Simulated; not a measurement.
# HfH₂O₂F₂: molecular dynamics

System: HfH₂O₂F₂, SMILES [OH][Hf]([OH])([F])[F].
Method: RKS BLYP/def2-SVP.

The geometry comes from this level: PBE0-D4/def2-TZVP. Figures and captions count atoms from 1; the log counts them from 0 in places.

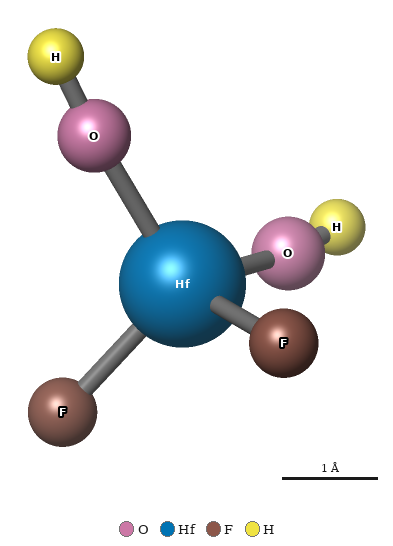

**Figure 1.** The starting structure (ball-and-stick view, seen at a tilt). Sticks mark near contacts.

## Key numbers

- outcome: finished
- mean temperature over the second half: 301 K
- trajectory: 20 steps, 10 fs
- ensemble: nvt_nose_hoover
- temperature in the input: 300 K
- time step: 0.5 fs
- potential energy (last step): −10866.4440 eV
- SCF solution under orbital rotations (last step): stable
- largest force (length of the vector) (last step): 1.942 eV/Å
- dipole moment (last step): 3.01 D
- hardware: 4 threads of Arm Neoverse V1, 23 GiB of memory available, shared host
- wall time: 23 s (CPU time 86 s)
- peak memory: 0.18 GiB

So short a trajectory is not equilibrated.

## Input
```yaml
crystal:
  periodic: [false, false, false]
  atoms:
    - {symbol: O, position_ang: [-1.295895, 0.725486, 0.814100]}
    - {symbol: Hf, position_ang: [-0.033933, 0.072030, -0.463305]}
    - {symbol: O, position_ang: [1.382682, -0.908870, 0.362771]}
    - {symbol: F, position_ang: [-0.938734, -1.065867, -1.709907]}
    - {symbol: F, position_ang: [0.708518, 1.553471, -1.423297]}
    - {symbol: H, position_ang: [-1.851204, 0.997267, 1.536390]}
    - {symbol: H, position_ang: [2.028557, -1.373516, 0.883239]}
basis:
  gaussian: {orbitals: def2-SVP}
hamiltonian: {xc: {name: BLYP}}
md: {timestep: 0.5 fs, n_steps: 20, ensemble: nvt_nose_hoover, temperature: 300, initial_velocities: maxwell_boltzmann, seed: 175}
```

Launch command:
```bash
dft run in.yaml --threads 4 --pin off --events-out ev --progress --plain --max-ram 10444MiB
```

## Output
```
Functional definition: BLYP
  name "BLYP"
  cite "Becke, Phys. Rev. A 38, 3098 (1988) doi:10.1103/PhysRevA.38.3098"
  cite "Lee, Yang & Parr, Phys. Rev. B 37, 785 (1988) doi:10.1103/PhysRevB.37.785"
  parameter beta = 0.0042
  parameter a = 0.04918
  parameter b = 0.132
  parameter c = 0.2533
  parameter d = 0.349
  exchange = b88_x(beta = beta)
  correlation = lyp_c(a = a, b = b, c = c, d = d)
1012 factors; their error is unknown
mean field evaluation 1: about -10849.4436 eV, gradient 1.0e2 eV
mean field evaluation 2: about -10705.5361 eV, gradient 2.8e2 eV
mean field evaluation 4: about -10865.4575 eV, gradient 2.6e1 eV
mean field evaluation 8: about -10866.5355 eV, gradient 5.1e-2 eV
mean field evaluation 16: about -10866.4626 eV, gradient 1.1e-4 eV
mean field -10866.46262487 eV, -399.3351359109 hartree, gradient 6.3e-5 eV, S^2 0.000000; 0 other end points of the search recorded, 0 dependent functions left out
the calculation of the forces begins
reference -10866.46302657 eV, -399.3351506734 hartree; 24, 24 occupied and 74, 74 virtual orbitals, 1012 factors
md step     0: t =     0.00 fs  T =   300.0 K  F+E_penalty+E_count = -10866.46262487 eV  E_kin = 0.193890 eV  conserved = -10866.26873487 eV  (28 SCF iters)
these checks for a lower state are left out or cut short: starts, cluster_reference, orbital_swaps, neighbouring_geometries, increment
1012 factors; their error is unknown
mean field -10866.44387374 eV, -399.3344468197 hartree, gradient 7.3e-6 eV, S^2 0.000000; 0 other end points of the search recorded, 0 dependent functions left out
[... from here on the field's lines of each further geometry are left out, up to the last ...]
md step     1: t =     0.50 fs  T =   272.1 K  F+E_penalty+E_count = -10866.44387374 eV  E_kin = 0.175843 eV  conserved = -10866.26803091 eV  (31 SCF iters)
md step     2: t =     1.00 fs  T =   248.3 K  F+E_penalty+E_count = -10866.42782793 eV  E_kin = 0.160474 eV  conserved = -10866.26735536 eV  (31 SCF iters)
md step     3: t =     1.50 fs  T =   243.8 K  F+E_penalty+E_count = -10866.42476386 eV  E_kin = 0.157584 eV  conserved = -10866.26718282 eV  (30 SCF iters)
md step     4: t =     2.00 fs  T =   262.5 K  F+E_penalty+E_count = -10866.43728172 eV  E_kin = 0.169644 eV  conserved = -10866.26764480 eV  (31 SCF iters)
md step     5: t =     2.50 fs  T =   294.0 K  F+E_penalty+E_count = -10866.45838844 eV  E_kin = 0.189996 eV  conserved = -10866.26840456 eV  (31 SCF iters)
md step     6: t =     3.00 fs  T =   321.0 K  F+E_penalty+E_count = -10866.47643489 eV  E_kin = 0.207489 eV  conserved = -10866.26896361 eV  (31 SCF iters)
md step     7: t =     3.50 fs  T =   330.4 K  F+E_penalty+E_count = -10866.48257685 eV  E_kin = 0.213556 eV  conserved = -10866.26904372 eV  (30 SCF iters)
md step     8: t =     4.00 fs  T =   319.5 K  F+E_penalty+E_count = -10866.47517805 eV  E_kin = 0.206513 eV  conserved = -10866.26869284 eV  (31 SCF iters)
md step     9: t =     4.50 fs  T =   295.9 K  F+E_penalty+E_count = -10866.45934428 eV  E_kin = 0.191229 eV  conserved = -10866.26814651 eV  (31 SCF iters)
md step    10: t =     5.00 fs  T =   272.0 K  F+E_penalty+E_count = -10866.44342793 eV  E_kin = 0.175807 eV  conserved = -10866.26765542 eV  (31 SCF iters)
md step    11: t =     5.50 fs  T =   259.5 K  F+E_penalty+E_count = -10866.43509085 eV  E_kin = 0.167736 eV  conserved = -10866.26739390 eV  (30 SCF iters)
md step    12: t =     6.00 fs  T =   264.7 K  F+E_penalty+E_count = -10866.43845466 eV  E_kin = 0.171058 eV  conserved = -10866.26744043 eV  (31 SCF iters)
md step    13: t =     6.50 fs  T =   286.3 K  F+E_penalty+E_count = -10866.45278476 eV  E_kin = 0.185054 eV  conserved = -10866.26778150 eV  (30 SCF iters)
md step    14: t =     7.00 fs  T =   316.4 K  F+E_penalty+E_count = -10866.47271509 eV  E_kin = 0.204461 eV  conserved = -10866.26831164 eV  (31 SCF iters)
md step    15: t =     7.50 fs  T =   342.3 K  F+E_penalty+E_count = -10866.49000261 eV  E_kin = 0.221234 eV  conserved = -10866.26883370 eV  (31 SCF iters)
md step    16: t =     8.00 fs  T =   352.3 K  F+E_penalty+E_count = -10866.49671979 eV  E_kin = 0.227698 eV  conserved = -10866.26909292 eV  (31 SCF iters)
md step    17: t =     8.50 fs  T =   341.0 K  F+E_penalty+E_count = -10866.48921111 eV  E_kin = 0.220398 eV  conserved = -10866.26888892 eV  (31 SCF iters)
md step    18: t =     9.00 fs  T =   313.8 K  F+E_penalty+E_count = -10866.47100215 eV  E_kin = 0.202831 eV  conserved = -10866.26825010 eV  (48 SCF iters)
md step    19: t =     9.50 fs  T =   285.7 K  F+E_penalty+E_count = -10866.45210190 eV  E_kin = 0.184657 eV  conserved = -10866.26752623 eV  (31 SCF iters)
the calculation of the forces begins
reference -10866.44397431 eV, -399.3344505157 hartree; 24, 24 occupied and 74, 74 virtual orbitals, 1012 factors
1012 factors; their error is unknown
mean field evaluation 192: about -10849.0660 eV, gradient 1.0e2 eV
mean field -10866.44357287 eV, -399.3344357631 hartree, gradient 8.2e-6 eV, S^2 0.000000; 1 other end points of the search recorded, 0 dependent functions left out
the calculation of the forces begins
reference -10866.44397431 eV, -399.3344505157 hartree; 24, 24 occupied and 74, 74 virtual orbitals, 1012 factors
md step    20: t =    10.00 fs  T =   273.0 K  F+E_penalty+E_count = -10866.44357287 eV  E_kin = 0.176448 eV  conserved = -10866.26720810 eV  (49 SCF iters)
```

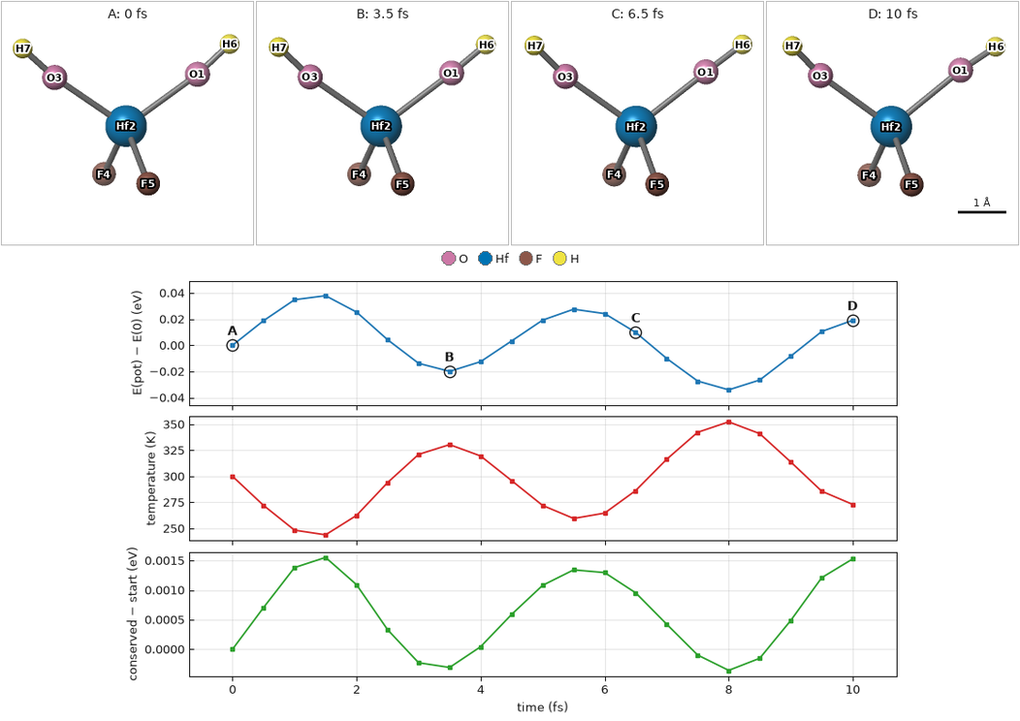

**Figure 2.** Frames of the molecular dynamics (ball-and-stick, seen at an oblique angle) above the curves, on which the letters mark them. The trajectory kept here has 21 frames over 10 fs. The temperature starts at 300 K, ranges from 244 to 352 K and averages 301 K over the second half. The potential energy ends 0.019 eV above its first value. The conserved quantity stays within 0.0019 eV. After an unweighted best fit of the last frame on the first, the root-mean-square displacement is 0.07 Å.

```
Total energy: -10866.44397431 eV, -399.3344505157 hartree
Atom 0 at    -1.268460     0.680717     0.892275 Å, force     1.204068    -0.431362    -1.238730 eV/Å
Atom 1 at    -0.038351     0.075558    -0.470570 Å, force     0.101806    -0.225863     0.156335 eV/Å
Atom 2 at     1.381480    -0.895001     0.416349 Å, force    -1.064307     0.518687    -1.031933 eV/Å
Atom 3 at    -0.957056    -1.076137    -1.733394 Å, force     0.004824    -0.013814    -0.012579 eV/Å
Atom 4 at     0.749658     1.550474    -1.443779 Å, force    -0.012253     0.157487    -0.062791 eV/Å
Atom 5 at    -1.945727     0.964285     1.467886 Å, force    -1.380485     0.592442     1.230641 eV/Å
Atom 6 at     2.058851    -1.224668     0.975671 Å, force     1.146347    -0.597577     0.959057 eV/Å
Dipole moment:    -0.007707    -0.029479     0.626523 e Å
```

## Trajectory as extended XYZ (Å, eV, eV/Å), 14 of the 21 frames kept, from step=0 to step=20
```
7
Properties=species:S:1:pos:R:3:forces:R:3 step=0 time_fs=0.0 energy=-10866.46263 temperature=300.0
O    -1.2959    0.7255    0.8141   -0.0816   0.0536  -0.0277
Hf   -0.0339    0.0720   -0.4633   -0.0119   0.0243  -0.1547
O     1.3827   -0.9089    0.3628    0.0762  -0.0413  -0.0547
F    -0.9387   -1.0659   -1.7099   -0.3542  -0.4467  -0.4851
F     0.7085    1.5535   -1.4233    0.2913   0.5801  -0.3727
H    -1.8512    0.9973    1.5364   -0.5107   0.2520   0.6400
H     2.0286   -1.3735    0.8832    0.5908  -0.4222   0.4549
7
Properties=species:S:1:pos:R:3:forces:R:3 step=2 time_fs=1.0 energy=-10866.42783 temperature=248.3
O    -1.2922    0.7205    0.8213    0.5500  -0.2418  -0.8019
Hf   -0.0344    0.0724   -0.4640   -0.0076  -0.0025  -0.1375
O     1.3815   -0.9068    0.3677   -0.4682   0.3254  -0.4993
F    -0.9400   -1.0661   -1.7114   -0.3336  -0.4235  -0.4592
F     0.7121    1.5520   -1.4247    0.2774   0.5686  -0.3613
H    -1.8533    0.9898    1.5179   -1.1268   0.5455   1.3841
H     2.0241   -1.3519    0.8867    1.1088  -0.7717   0.8750
7
Properties=species:S:1:pos:R:3:forces:R:3 step=3 time_fs=1.5 energy=-10866.42476 temperature=243.8
O    -1.2902    0.7179    0.8248    0.6345  -0.2749  -0.8861
Hf   -0.0346    0.0726   -0.4644   -0.0046  -0.0157  -0.1330
O     1.3809   -0.9058    0.3701   -0.5069   0.3400  -0.5366
F    -0.9407   -1.0663   -1.7123   -0.3224  -0.4108  -0.4451
F     0.7140    1.5514   -1.4254    0.2696   0.5612  -0.3546
H    -1.8581    0.9879    1.5132   -1.2068   0.5795   1.4550
H     2.0256   -1.3437    0.8913    1.1367  -0.7792   0.9004
7
Properties=species:S:1:pos:R:3:forces:R:3 step=5 time_fs=2.5 energy=-10866.45839 temperature=294.0
O    -1.2860    0.7127    0.8313    0.2261  -0.0685  -0.3800
Hf   -0.0350    0.0730   -0.4651    0.0032  -0.0413  -0.1341
O     1.3793   -0.9035    0.3746   -0.0793   0.0364  -0.2084
F    -0.9422   -1.0669   -1.7142   -0.2991  -0.3839  -0.4152
F     0.7178    1.5504   -1.4270    0.2526   0.5441  -0.3396
H    -1.8760    0.9881    1.5140   -0.7966   0.3789   0.9279
H     2.0364   -1.3327    0.9068    0.6931  -0.4657   0.5494
7
Properties=species:S:1:pos:R:3:forces:R:3 step=6 time_fs=3.0 energy=-10866.47644 temperature=321.0
O    -1.2838    0.7100    0.8345   -0.1744   0.1234   0.0769
Hf   -0.0353    0.0731   -0.4654    0.0080  -0.0537  -0.1379
O     1.3785   -0.9023    0.3768    0.2910  -0.2077   0.0811
F    -0.9430   -1.0673   -1.7152   -0.2866  -0.3693  -0.3991
F     0.7198    1.5500   -1.4279    0.2432   0.5337  -0.3309
H    -1.8882    0.9898    1.5181   -0.3969   0.1909   0.4617
H     2.0446   -1.3291    0.9168    0.3156  -0.2174   0.2481
7
Properties=species:S:1:pos:R:3:forces:R:3 step=8 time_fs=4.0 energy=-10866.47518 temperature=319.5
O    -1.2796    0.7048    0.8409   -1.0038   0.5110   0.9649
Hf   -0.0357    0.0735   -0.4661    0.0190  -0.0780  -0.1434
O     1.3771   -0.9001    0.3813    1.0230  -0.6639   0.6553
F    -0.9447   -1.0682   -1.7174   -0.2586  -0.3363  -0.3627
F     0.7238    1.5494   -1.4298    0.2214   0.5072  -0.3100
H    -1.9144    0.9939    1.5285    0.4364  -0.1914  -0.4498
H     2.0624   -1.3229    0.9378   -0.4374   0.2514  -0.3543
7
Properties=species:S:1:pos:R:3:forces:R:3 step=9 time_fs=4.5 energy=-10866.45934 temperature=295.9
O    -1.2777    0.7023    0.8443   -1.3230   0.6569   1.2813
Hf   -0.0359    0.0737   -0.4665    0.0250  -0.0902  -0.1416
O     1.3766   -0.8991    0.3836    1.2903  -0.8193   0.8651
F    -0.9456   -1.0687   -1.7185   -0.2426  -0.3172  -0.3419
F     0.7258    1.5493   -1.4308    0.2085   0.4903  -0.2972
H    -1.9264    0.9955    1.5326    0.7635  -0.3378  -0.7837
H     2.0702   -1.3191    0.9474   -0.7217   0.4175  -0.5819
7
Properties=species:S:1:pos:R:3:forces:R:3 step=11 time_fs=5.5 energy=-10866.43509 temperature=259.5
O    -1.2745    0.6976    0.8517   -1.6405   0.7979   1.5501
Hf   -0.0364    0.0740   -0.4672    0.0377  -0.1152  -0.1225
O     1.3761   -0.8976    0.3887    1.5142  -0.9288   1.0404
F    -0.9475   -1.0698   -1.7210   -0.2062  -0.2733  -0.2940
F     0.7300    1.5490   -1.4329    0.1782   0.4478  -0.2662
H    -1.9444    0.9961    1.5347    1.1147  -0.4890  -1.1051
H     2.0801   -1.3083    0.9620   -0.9981   0.5607  -0.8027
7
Properties=species:S:1:pos:R:3:forces:R:3 step=12 time_fs=6.0 energy=-10866.43845 temperature=264.7
O    -1.2733    0.6954    0.8557   -1.6216   0.7873   1.4975
Hf   -0.0366    0.0742   -0.4676    0.0444  -0.1282  -0.1039
O     1.3763   -0.8970    0.3915    1.4567  -0.8808   0.9945
F    -0.9485   -1.0704   -1.7222   -0.1858  -0.2484  -0.2670
F     0.7321    1.5490   -1.4340    0.1608   0.4222  -0.2479
H    -1.9495    0.9947    1.5319    1.1223  -0.4886  -1.0886
H     2.0815   -1.3010    0.9665   -0.9768   0.5365  -0.7846
7
Properties=species:S:1:pos:R:3:forces:R:3 step=14 time_fs=7.0 energy=-10866.47271 temperature=316.4
O    -1.2715    0.6915    0.8645   -1.2160   0.6036   1.0366
Hf   -0.0370    0.0746   -0.4683    0.0583  -0.1547  -0.0492
O     1.3772   -0.8962    0.3976    1.0065  -0.5978   0.6364
F    -0.9506   -1.0717   -1.7249   -0.1409  -0.1935  -0.2073
F     0.7365    1.5491   -1.4363    0.1217   0.3632  -0.2063
H    -1.9520    0.9884    1.5188    0.7873  -0.3343  -0.7188
H     2.0777   -1.2826    0.9702   -0.6168   0.3135  -0.4914
7
Properties=species:S:1:pos:R:3:forces:R:3 step=15 time_fs=7.5 energy=-10866.49000 temperature=342.3
O    -1.2709    0.6896    0.8691   -0.8371   0.4361   0.6481
Hf   -0.0373    0.0747   -0.4687    0.0654  -0.1681  -0.0150
O     1.3779   -0.8960    0.4008    0.6340  -0.3807   0.3389
F    -0.9516   -1.0724   -1.7263   -0.1170  -0.1640  -0.1753
F     0.7386    1.5493   -1.4375    0.1004   0.3305  -0.1834
H    -1.9501    0.9840    1.5093    0.4504  -0.1850  -0.3834
H     2.0734   -1.2722    0.9700   -0.2961   0.1312  -0.2299
7
Properties=species:S:1:pos:R:3:forces:R:3 step=17 time_fs=8.5 energy=-10866.48921 temperature=341.0
O    -1.2701    0.6861    0.8786    0.1535   0.0070  -0.3053
Hf   -0.0377    0.0751   -0.4695    0.0800  -0.1939   0.0594
O     1.3795   -0.8957    0.4072   -0.2573   0.1104  -0.3770
F    -0.9538   -1.0739   -1.7291   -0.0674  -0.1029  -0.1091
F     0.7430    1.5497   -1.4400    0.0555   0.2612  -0.1351
H    -1.9442    0.9743    1.4887   -0.4508   0.2050   0.4563
H     2.0634   -1.2508    0.9688    0.4866  -0.2869   0.4108
7
Properties=species:S:1:pos:R:3:forces:R:3 step=18 time_fs=9.0 energy=-10866.47100 temperature=313.8
O    -1.2697    0.6843    0.8833    0.6470  -0.2024  -0.7558
Hf   -0.0379    0.0752   -0.4698    0.0872  -0.2057   0.0955
O     1.3803   -0.8955    0.4104   -0.6634   0.3225  -0.7053
F    -0.9549   -1.0746   -1.7305   -0.0427  -0.0723  -0.0760
F     0.7452    1.5499   -1.4412    0.0326   0.2260  -0.1106
H    -1.9423    0.9699    1.4795   -0.9006   0.3956   0.8504
H     2.0597   -1.2409    0.9692    0.8399  -0.4636   0.7018
7
Properties=species:S:1:pos:R:3:forces:R:3 step=20 time_fs=10.0 energy=-10866.44357 temperature=273.0
O    -1.2685    0.6807    0.8923    1.2041  -0.4314  -1.2387
Hf   -0.0384    0.0756   -0.4706    0.1018  -0.2259   0.1563
O     1.3815   -0.8950    0.4163   -1.0643   0.5187  -1.0319
F    -0.9571   -1.0761   -1.7334    0.0048  -0.0138  -0.0126
F     0.7497    1.5505   -1.4438   -0.0123   0.1575  -0.0628
H    -1.9457    0.9643    1.4679   -1.3805   0.5924   1.2306
H     2.0589   -1.2247    0.9757    1.1463  -0.5976   0.9591
```

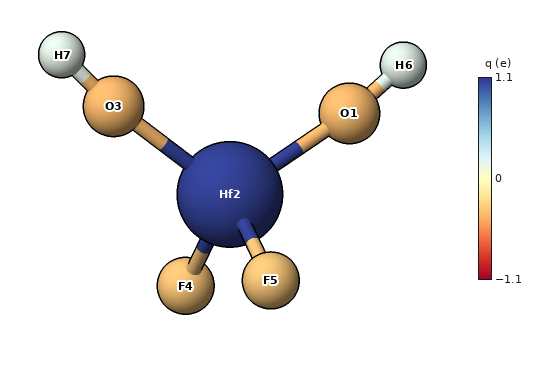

**Figure 3.** Mulliken charges, as the colour of each atom (ball-and-stick view, seen at a tilt; atoms are numbered from 1 in the order of the input). By element: O −0.37, Hf +1.04, F −0.32 and H +0.17 e.
